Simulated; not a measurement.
# Formation energy of V_Cl in SrCl₂

A Cl vacancy (V_Cl) in SrCl₂ (Fm3̄m), in a supercell of 54 atoms, by PBEsol. Zero on the horizontal axis is the valence edge.

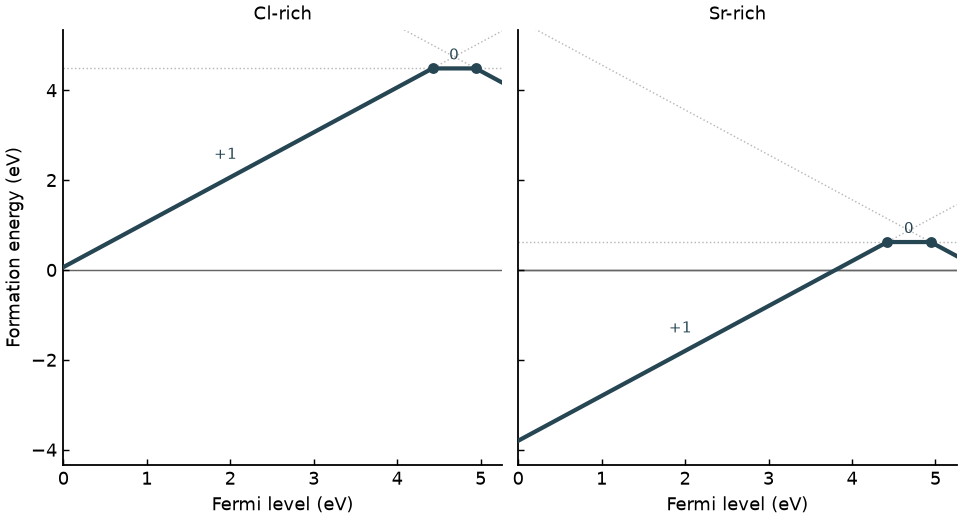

As the Fermi level rises through the gap, the lowest state goes +1 → 0 → −1. The transition levels are ε(+1/0) = 4.42 eV and ε(0/−1) = 4.94 eV, counted from the valence edge. Going from Cl-rich to Sr-rich conditions lowers all formation energies by 3.86 eV and leaves the transition levels where they are. Dotted lines continue the other charge states. Under Sr-rich conditions the energy falls below zero for some positions of the Fermi level, where the crystal would take up the defect by itself. Each limit is set by that element alone; where another compound of these elements is stable, the true range is narrower. Charge states from +1 to −1 were run. The corrections for finite cell size reach 0.34 eV. The gap of 5.25 eV is that of PBEsol, which is as a rule too small; with a hybrid functional levels can move by an eV or more too.

Unless a measurement is named, the values are calculated.

Measured cost of this study's runs, whether or not they are used above, all on 4 threads of Arm Neoverse V1, shared host:

| run | level | formula | atoms | charge | k-mesh | cutoff | runs | wall time |
| --- | --- | --- | --- | --- | --- | --- | --- | --- |
| relaxation of atoms | PBEsol | Sr18Cl35 | 53 | -1 | 1×1×1 | 420 eV | 1 | 86 s |
| relaxation of atoms | PBEsol, spin-polarised | Sr18Cl35 | 53 | 0 | 1×1×1 | 420 eV | 1 | 2.6 min |
| relaxation of atoms | PBEsol | Sr18Cl35 | 53 | +1 | 1×1×1 | 420 eV | 1 | 79 s |
| relaxation of atoms | PBEsol | SrCl2 | 27 | 0 | 2×1×1 | 420 eV | 1 | 7.6 s |
| SCF and bands | PBEsol | SrCl2 | 3 | 0 | 7×7×7 | 420 eV | 2 | 1.4 to 1.5 s each |
| SCF, from a saved state | PBEsol | Sr18Cl35 | 53 | -1 | 2×2×2 | 420 eV | 1 | 2.2 min |
| SCF, from a saved state | PBEsol, spin-polarised | Sr18Cl35 | 53 | 0 | 2×2×2 | 420 eV | 2 | 6.1 to 7.4 min each |
| SCF and fields at the nuclei, from a saved state | PBEsol, spin-polarised | Sr18Cl35 | 53 | 0 | 2×2×2 | 420 eV | 1 | 5.8 min |
| SCF, from a saved state | PBEsol | Sr18Cl35 | 53 | +1 | 2×2×2 | 420 eV | 1 | 2 min |
| SCF | PBEsol | SrCl2 | 27 | 0 | 4×2×2 | 420 eV | 1 | 17 s |
| place-levels (post-processing) | PBEsol | Sr18Cl35 | 53 | 0 | – | – | 1 | 0.36 s |

Each time is that of one step. Some steps read the files of earlier runs, which need not all be listed here.
